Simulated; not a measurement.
# AlC2 (doublet): the correlation ladder at distance C1–Al2 = 2.996 Å, cc-pVDZ, part 2 of 2

Gaussian basis; cc-pVDZ, core rule «outside noble gas», up to 7 orbitals frozen. Earlier steps stand in the parts before.

## Step 8: CCSDT(Q) on UHF

in.yaml

```yaml
crystal:
  periodic: [false, false, false]
  atoms:
    - {symbol: C, position_ang: [0.000000, 0.000000, 2.637350]}
    - {symbol: Al, position_ang: [0.000000, 0.000000, -0.358650]}
    - {symbol: C, position_ang: [0.000000, 0.000000, -2.278700]}
basis:
  gaussian: {orbitals: cc-pVDZ}
magnetization: {spin_polarized: true, initial_magnetization: 1}
correlation: {method: ccsdt_q, electrons: outside_noble_gas}
```

On the command line:

```console
dft run in.yaml --threads 1 --pin off --events-out ev --progress --plain --max-ram 2393MiB
```

Standard output, cut to the lines that bear on the results:

```text
Functional definition: HF
  name "HF"
  cite "Fock, Z. Phys. 61, 126 (1930) doi:10.1007/BF01340294"
  parent pbe
[...]
835 factors; integrals over basis functions are off by at most 2.4e-7 eV
[...]
mean field -8635.20967918 eV, -317.3381025545 hartree, gradient 2.2e-6 eV, S^2 2.766808; 52 other end points of the search recorded, 0 dependent functions left out
determinant -8635.20967918 eV, -317.3381025545 hartree, with singles and doubles -8640.99880405 eV, -317.5508489693 hartree
determinant -8634.80420181 eV, -317.3232015359 hartree, with singles and doubles -8640.74590064 eV, -317.5415549405 hartree
determinant -8634.36888673 eV, -317.3072040021 hartree, with singles and doubles -8640.26096814 eV, -317.5237340000 hartree
determinant -8634.32785859 eV, -317.3056962455 hartree, with singles and doubles -8640.34921208 eV, -317.5269769050 hartree
[...]
determinant -8635.20967918 eV, -317.3381025545 hartree, with singles and doubles -8641.00600402 eV, -317.5511135634 hartree
determinant -8634.80420181 eV, -317.3232015359 hartree, with singles and doubles -8640.75344269 eV, -317.5418321058 hartree
7 core orbitals not correlated: weight in the atoms' cores, before any rotation towards them, 1.000 or more for the frozen orbitals, at most 0.000 for the correlated occupied ones
reference -8635.20967918 eV, -317.3381025545 hartree; 6, 5 occupied and 33, 34 virtual orbitals, 835 factors
second order -4.38391442 eV of doubles, -0.00000000 eV of singles
cycle   1  -5.28941225 eV  change   -9.1e-1 eV  update   9.8e-2
[...]
cycle  70  -6.05617566 eV  change    1.1e-6 eV  update   1.3e-6
perturbative correction -0.02153847 eV, -0.0007915242 hartree
WARN: the results are in doubt because among natural orbitals the method converges to other amplitudes
Total energy: -8641.28739331 eV, -317.5614544292 hartree
In doubt: among natural orbitals the method converges to other amplitudes
```

Wall time 46 s (1 thread of AMD EPYC 9R45, shared host); peak memory 0.39 GiB.

From the report: ⟨S²⟩ of the determinant 2.767 (pure doublet: 0.75); correlation -6.0777 eV; T1 0.044; largest double amplitude 0.09. The determinant is far from a pure spin state, so its energy mixes those of several spin states (harmless only where they are near-degenerate, as at dissociation). The program marks this result as in doubt; its last lines say why.

## Step 9: CASSCF and MRCISD+Q, 3 electrons in 3 orbitals

Edit in.yaml of step 8 so:

```diff
@@ -8,3 +8,3 @@
   gaussian: {orbitals: cc-pVDZ}
-magnetization: {spin_polarized: true, initial_magnetization: 1}
-correlation: {method: ccsdt_q, electrons: outside_noble_gas}
+magnetization: {spin_polarized: false, initial_magnetization: 1}
+correlation: {method: fic_mrcisd_q, electrons: outside_noble_gas, active_space: {window: {electrons: 3, orbitals: 3}}}
```

The command is unchanged.

Standard output, cut to the lines that bear on the results:

```text
Functional definition: HF
  name "HF"
  cite "Fock, Z. Phys. 61, 126 (1930) doi:10.1007/BF01340294"
  parent pbe
[...]
448 factors; integrals over basis functions are off by at most 6.1e-4 eV
[...]
mean field -8630.60115668 eV, -317.1687424764 hartree, gradient 1.5e-6 eV, S^2 0.750000; 22 other end points of the search recorded, 0 dependent functions left out
reference -8630.60115668 eV, -317.1687424764 hartree; 13, 12 occupied and 33, 34 virtual orbitals, 448 factors
state -8632.85748662 eV, -317.2516610723 hartree
contracted CI cycle   1: correlation 0.00000000 eV, 0.0000000000 hartree, residual 1.74e1 eV
contracted CI cycle   2: correlation -5.57519897 eV, -0.2048847831 hartree, residual 2.57e0 eV
contracted CI cycle   3: correlation -5.73761926 eV, -0.2108536187 hartree, residual 9.36e-1 eV
contracted CI cycle   4: correlation -5.75866888 eV, -0.2116271779 hartree, residual 3.48e-1 eV
[...]
contracted CI cycle  16: correlation -5.74397013 eV, -0.2110870087 hartree, residual 3.88e-3 eV
contracted CI cycle  17: correlation -5.74397056 eV, -0.2110870248 hartree, residual 2.09e-3 eV
contracted CI cycle  18: correlation -5.74397069 eV, -0.2110870293 hartree, residual 1.21e-3 eV
contracted CI cycle  19: correlation -5.74397073 eV, -0.2110870309 hartree, residual 6.40e-4 eV
contracted CI cycle  20: correlation -5.74397074 eV, -0.2110870313 hartree, residual 3.23e-4 eV
state -8631.17401230 eV, -317.1897945323 hartree; corrected -8637.91504522 eV, -317.4375229226 hartree
state -8632.13676061 eV, -317.2251748801 hartree; corrected -8640.47650144 eV, -317.5316547027 hartree
the orbitals are reached from a further start. From the first start the search ends at -8631.13671784 eV, -317.1884239859 hartree
WARN: the results are in doubt because another end's mean lies 0.721 eV lower, and its corrected mean 1.005 eV higher
Total energy: -8640.47650144 eV, -317.5316547027 hartree
In doubt: another end's mean lies 0.721 eV lower, and its corrected mean 1.005 eV higher
```

Run time: 7 s. Hardware: 1 thread of AMD EPYC 9R45, shared host.

From the report: 5 determinants; active occupations 1.04, 1.00, 0.96. Mind the lines of doubt at the end of the log.

## Step 10: CASSCF and NEVPT2, 3 electrons in 3 orbitals

Edit in.yaml of step 9 so:

```diff
@@ -9,2 +9,2 @@
 magnetization: {spin_polarized: false, initial_magnetization: 1}
-correlation: {method: fic_mrcisd_q, electrons: outside_noble_gas, active_space: {window: {electrons: 3, orbitals: 3}}}
+correlation: {method: sc_nevpt2, electrons: outside_noble_gas, active_space: {window: {electrons: 3, orbitals: 3}}}
```

The command is unchanged.

Standard output, cut to the lines that bear on the results:

```text
Functional definition: HF
  name "HF"
  cite "Fock, Z. Phys. 61, 126 (1930) doi:10.1007/BF01340294"
  parent pbe
[...]
448 factors; integrals over basis functions are off by at most 6.1e-4 eV
[...]
mean field -8630.60115668 eV, -317.1687424764 hartree, gradient 1.5e-6 eV, S^2 0.750000; 22 other end points of the search recorded, 0 dependent functions left out
reference -8630.60115668 eV, -317.1687424764 hartree; 13, 12 occupied and 33, 34 virtual orbitals, 448 factors
state -8632.85748662 eV, -317.2516610723 hartree
state -8632.85748662 eV, -317.2516610723 hartree; corrected -8637.72430958 eV, -317.4305135173 hartree
state -8631.13700155 eV, -317.1884344123 hartree
state -8631.13700155 eV, -317.1884344123 hartree; corrected -8635.83234353 eV, -317.3609850474 hartree
state -8632.85748662 eV, -317.2516610723 hartree; corrected -8637.72430958 eV, -317.4305135173 hartree
state -8631.03612681 eV, -317.1847273340 hartree
state -8631.03612681 eV, -317.1847273340 hartree; corrected -8635.71953147 eV, -317.3568392807 hartree
state -8632.85748662 eV, -317.2516610723 hartree; corrected -8637.72430958 eV, -317.4305135173 hartree
state -8632.13676061 eV, -317.2251748801 hartree
state -8632.13676061 eV, -317.2251748801 hartree; corrected -8638.39291904 eV, -317.4550844616 hartree
state -8632.13676061 eV, -317.2251748801 hartree; corrected -8638.39291904 eV, -317.4550844616 hartree
state -8631.17401230 eV, -317.1897945323 hartree
state -8631.17401230 eV, -317.1897945323 hartree; corrected -8635.86862061 eV, -317.3623182054 hartree
state -8632.13676061 eV, -317.2251748801 hartree; corrected -8638.39291904 eV, -317.4550844616 hartree
the orbitals are reached from a further start. From the first start the search ends at -8631.13671784 eV, -317.1884239859 hartree
WARN: the results are in doubt because another end's mean lies 0.721 eV lower, and its corrected mean 0.669 eV higher
Total energy: -8638.39291904 eV, -317.4550844616 hartree
In doubt: another end's mean lies 0.721 eV lower, and its corrected mean 0.669 eV higher
```

Wall time 6.5 s (1 thread of AMD EPYC 9R45, shared host).

From the report: 5 determinants; active occupations 1.04, 1.00, 0.96. The program marks this result as in doubt; its last lines say why.

## Step 11: CASSCF and MRCISD+Q, 9 electrons in 9 orbitals

Edit in.yaml of step 10 so:

```diff
@@ -9,2 +9,2 @@
 magnetization: {spin_polarized: false, initial_magnetization: 1}
-correlation: {method: sc_nevpt2, electrons: outside_noble_gas, active_space: {window: {electrons: 3, orbitals: 3}}}
+correlation: {method: fic_mrcisd_q, electrons: outside_noble_gas, active_space: {window: {electrons: 9, orbitals: 9}}}
```

The command is unchanged.

Standard output, cut to the lines that bear on the results:

```text
Functional definition: HF
  name "HF"
  cite "Fock, Z. Phys. 61, 126 (1930) doi:10.1007/BF01340294"
  parent pbe
[...]
448 factors; integrals over basis functions are off by at most 6.1e-4 eV
[...]
mean field -8630.60115668 eV, -317.1687424764 hartree, gradient 1.5e-6 eV, S^2 0.750000; 22 other end points of the search recorded, 0 dependent functions left out
reference -8630.60115668 eV, -317.1687424764 hartree; 13, 12 occupied and 33, 34 virtual orbitals, 448 factors
state -8635.97694822 eV, -317.3662991715 hartree
contracted CI cycle   1: correlation 0.00000000 eV, 0.0000000000 hartree, residual 1.60e1 eV
contracted CI cycle   2: correlation -4.46889014 eV, -0.1642286834 hartree, residual 2.51e0 eV
contracted CI cycle   3: correlation -4.61097583 eV, -0.1694502362 hartree, residual 7.49e-1 eV
contracted CI cycle   4: correlation -4.62611140 eV, -0.1700064581 hartree, residual 2.73e-1 eV
[...]
contracted CI cycle   8: correlation -4.83229229 eV, -0.1775834661 hartree, residual 6.82e-2 eV
contracted CI cycle   9: correlation -4.83239541 eV, -0.1775872558 hartree, residual 3.24e-2 eV
contracted CI cycle  10: correlation -4.83242451 eV, -0.1775883250 hartree, residual 1.64e-2 eV
contracted CI cycle  11: correlation -4.83243147 eV, -0.1775885810 hartree, residual 8.24e-3 eV
contracted CI cycle  12: correlation -4.83243302 eV, -0.1775886381 hartree, residual 3.63e-3 eV
contracted CI cycle  13: correlation -4.83243332 eV, -0.1775886492 hartree, residual 1.67e-3 eV
contracted CI cycle  14: correlation -4.83243340 eV, -0.1775886519 hartree, residual 9.06e-4 eV
state -8634.20919791 eV, -317.3013355460 hartree; corrected -8639.56881194 eV, -317.4982977288 hartree
state -8635.83553263 eV, -317.3611022447 hartree; corrected -8641.14280958 eV, -317.5561410752 hartree
WARN: the results are in doubt because another end's mean lies 0.141 eV lower, and its corrected mean 0.055 eV higher
Total energy: -8641.14280958 eV, -317.5561410752 hartree
In doubt: another end's mean lies 0.141 eV lower, and its corrected mean 0.055 eV higher
```

Run time: 45 s. Hardware: 1 thread of AMD EPYC 9R45, shared host; peak memory 0.36 GiB.

From the report: 4,000 determinants; active occupations 1.99, 1.93, 1.03, 1.02, 1.01, 0.98, 0.97, 0.07, 0.02. Mind the lines of doubt at the end of the log.

## Step 12: CASSCF and NEVPT4(SD), 9 electrons in 9 orbitals

Edit in.yaml of step 11 so:

```diff
@@ -9,2 +9,2 @@
 magnetization: {spin_polarized: false, initial_magnetization: 1}
-correlation: {method: fic_mrcisd_q, electrons: outside_noble_gas, active_space: {window: {electrons: 9, orbitals: 9}}}
+correlation: {method: fic_nevpt4_sd, electrons: outside_noble_gas, active_space: {window: {electrons: 9, orbitals: 9}}}
```

Launched as before.

Standard output, cut to the lines that bear on the results:

```text
Functional definition: HF
  name "HF"
  cite "Fock, Z. Phys. 61, 126 (1930) doi:10.1007/BF01340294"
  parent pbe
[...]
448 factors; integrals over basis functions are off by at most 6.1e-4 eV
[...]
mean field -8630.60115668 eV, -317.1687424764 hartree, gradient 1.5e-6 eV, S^2 0.750000; 22 other end points of the search recorded, 0 dependent functions left out
reference -8630.60115668 eV, -317.1687424764 hartree; 13, 12 occupied and 33, 34 virtual orbitals, 448 factors
state -8635.97694822 eV, -317.3662991715 hartree
state -8635.97694822 eV, -317.3662991715 hartree; corrected -8640.94463940 eV, -317.5488584552 hartree
state -8634.40242636 eV, -317.3084365605 hartree
state -8634.40242636 eV, -317.3084365605 hartree; corrected -8639.25737838 eV, -317.4868527565 hartree
state -8635.97694822 eV, -317.3662991715 hartree; corrected -8640.94463940 eV, -317.5488584552 hartree
state -8635.83553263 eV, -317.3611022447 hartree
state -8635.83553263 eV, -317.3611022447 hartree; corrected -8640.95247268 eV, -317.5491463231 hartree
state -8635.83553263 eV, -317.3611022447 hartree; corrected -8640.95247268 eV, -317.5491463231 hartree
state -8634.20919791 eV, -317.3013355460 hartree
state -8634.20919791 eV, -317.3013355460 hartree; corrected -8639.35490111 eV, -317.4904366509 hartree
state -8635.83553263 eV, -317.3611022447 hartree; corrected -8640.95247268 eV, -317.5491463231 hartree
WARN: the results are in doubt because another end's mean lies 0.141 eV lower, and its corrected mean 0.008 eV higher
Total energy: -8640.95247268 eV, -317.5491463231 hartree
In doubt: another end's mean lies 0.141 eV lower, and its corrected mean 0.008 eV higher
```

It took 42 s on 1 thread of AMD EPYC 9R45, shared host; peak memory 0.37 GiB.

From the report: 4,000 determinants; active occupations 1.99, 1.93, 1.03, 1.02, 1.01, 0.98, 0.97, 0.07, 0.02. Mind the lines of doubt at the end of the log.

## Step 13: CASSCF and NEVPT2, 9 electrons in 9 orbitals

Edit in.yaml of step 12 so:

```diff
@@ -9,2 +9,2 @@
 magnetization: {spin_polarized: false, initial_magnetization: 1}
-correlation: {method: fic_nevpt4_sd, electrons: outside_noble_gas, active_space: {window: {electrons: 9, orbitals: 9}}}
+correlation: {method: sc_nevpt2, electrons: outside_noble_gas, active_space: {window: {electrons: 9, orbitals: 9}}}
```

The command is unchanged.

Standard output, cut to the lines that bear on the results:

```text
Functional definition: HF
  name "HF"
  cite "Fock, Z. Phys. 61, 126 (1930) doi:10.1007/BF01340294"
  parent pbe
[...]
448 factors; integrals over basis functions are off by at most 6.1e-4 eV
[...]
mean field -8630.60115668 eV, -317.1687424764 hartree, gradient 1.5e-6 eV, S^2 0.750000; 22 other end points of the search recorded, 0 dependent functions left out
reference -8630.60115668 eV, -317.1687424764 hartree; 13, 12 occupied and 33, 34 virtual orbitals, 448 factors
state -8635.97694822 eV, -317.3662991715 hartree
state -8635.97694822 eV, -317.3662991715 hartree; corrected -8639.77831239 eV, -317.5059967284 hartree
state -8634.40242636 eV, -317.3084365605 hartree
state -8634.40242636 eV, -317.3084365605 hartree; corrected -8638.07650644 eV, -317.4434565129 hartree
state -8635.97694822 eV, -317.3662991715 hartree; corrected -8639.77831239 eV, -317.5059967284 hartree
state -8635.83553263 eV, -317.3611022447 hartree
state -8635.83553263 eV, -317.3611022447 hartree; corrected -8639.69513028 eV, -317.5029398420 hartree
state -8635.97694822 eV, -317.3662991715 hartree; corrected -8639.77831239 eV, -317.5059967284 hartree
state -8634.20919791 eV, -317.3013355460 hartree
state -8634.20919791 eV, -317.3013355460 hartree; corrected -8638.12254526 eV, -317.4451484085 hartree
state -8635.97694822 eV, -317.3662991715 hartree; corrected -8639.77831239 eV, -317.5059967284 hartree
[...]
Total energy: -8639.77831239 eV, -317.5059967284 hartree
```

It took 38 s on 1 thread of AMD EPYC 9R45, shared host.

From the report: 4,000 determinants; active occupations 1.96, 1.92, 1.04, 1.03, 1.00, 0.97, 0.95, 0.07, 0.05.

## Step 14: The ladder

No level here is safe as a reference; UCCSDT(Q) serves as a yardstick only. Rows without a time come out of other runs: HF, MP2 and CCSD of CCSD(T), CCSDT of CCSDT(Q), CASSCF and MRCISD of the multireference runs.

Differences are taken before rounding.

```csv
method,energy from the lowest RHF (meV),from UCCSDT(Q) (meV),time
RHF,0.0,+10686.2,
UHF,-4608.5,+6077.8,
RMP2,-6627.0,+4059.2,
UMP2,-8992.4,+1693.9,
CISD,-6144.1,+4542.1,3.9 s
RCCSD,-8355.4,+2330.9,
UCCSD,-10404.8,+281.5,
RCCSD(T),-8966.7,+1719.5,11 s
UCCSD(T),-10586.1,+100.2,14 s
BCCD(T),-8902.2,+1784.0,11 s
UCCSDT,-10664.7,+21.5,
UCCSDT(Q),-10686.2,0,46 s
CASSCF frontier,-5375.8,+5310.4,
NEVPT2 frontier,-9177.2,+1509.1,38 s
```

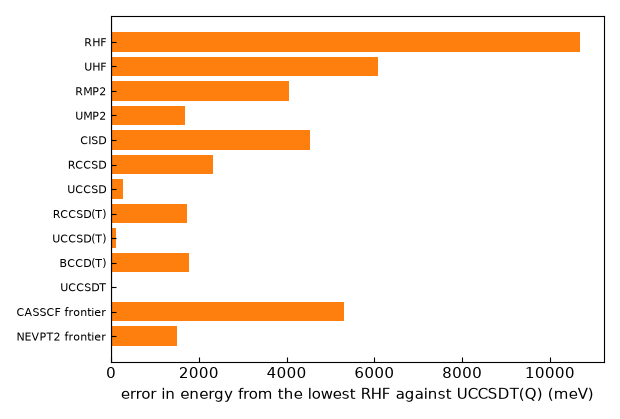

How far each level lands from UCCSDT(Q).

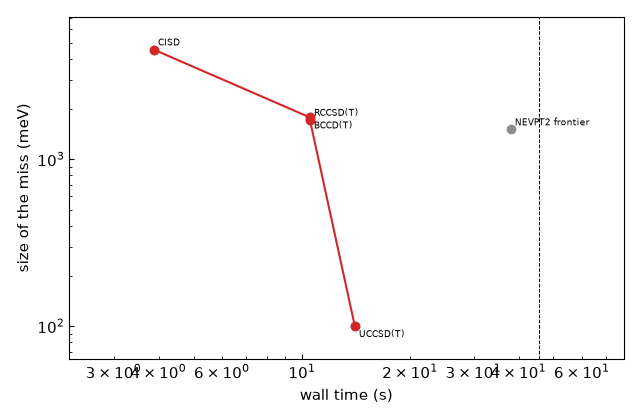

Miss against cost. Red marks the levels that no quicker level drawn beats (of those quicker than the yardstick), and the dashed line is the time of UCCSDT(Q). Times are from a shared host.

Not comparable, so not listed: CASSCF and MRCISD+Q, 9 electrons in 9 orbitals; CASSCF and NEVPT4(SD), 9 electrons in 9 orbitals (they don't share determinant, frozen orbitals or solution with the rows shown, or repeat one).

Left out of the table: CASSCF pair, NEVPT2 pair, MRCISD pair, MRCISD+Q pair (the active space lost an orbital or holds another state than full CI finds).

The program flags RCCSD(T), UCCSD(T), BCCD(T), UCCSDT(Q) as in doubt (see the logs), so the zero of the table is itself unsure.

## Step 15: Results

This closing draws on all 2 parts.

```
                      quantity        value
UCCSDT(Q) below the RHF energy  -10.6862 eV
           RMP2 from UCCSDT(Q)  +4059.2 meV
           UMP2 from UCCSDT(Q)  +1693.9 meV
          RCCSD from UCCSDT(Q)  +2330.9 meV
       RCCSD(T) from UCCSDT(Q)  +1719.5 meV
       UCCSD(T) from UCCSDT(Q)   +100.2 meV
NEVPT2 frontier from UCCSDT(Q)  +1509.1 meV
                 T1 diagnostic        0.088
```

**Reading.** RCCSD(T) lands +1719.5 meV from the yardstick (16.1 % of the correlation energy). CCSD(T) misses by +1719.5 meV on the restricted determinant and by +100.2 meV on the unrestricted one; the two need not hold the same state or core. Coupled cluster took another determinant than the lowest Hartree-Fock one. Warnings: spin contamination; coupled cluster took another determinant than the lowest; large T1 diagnostic.
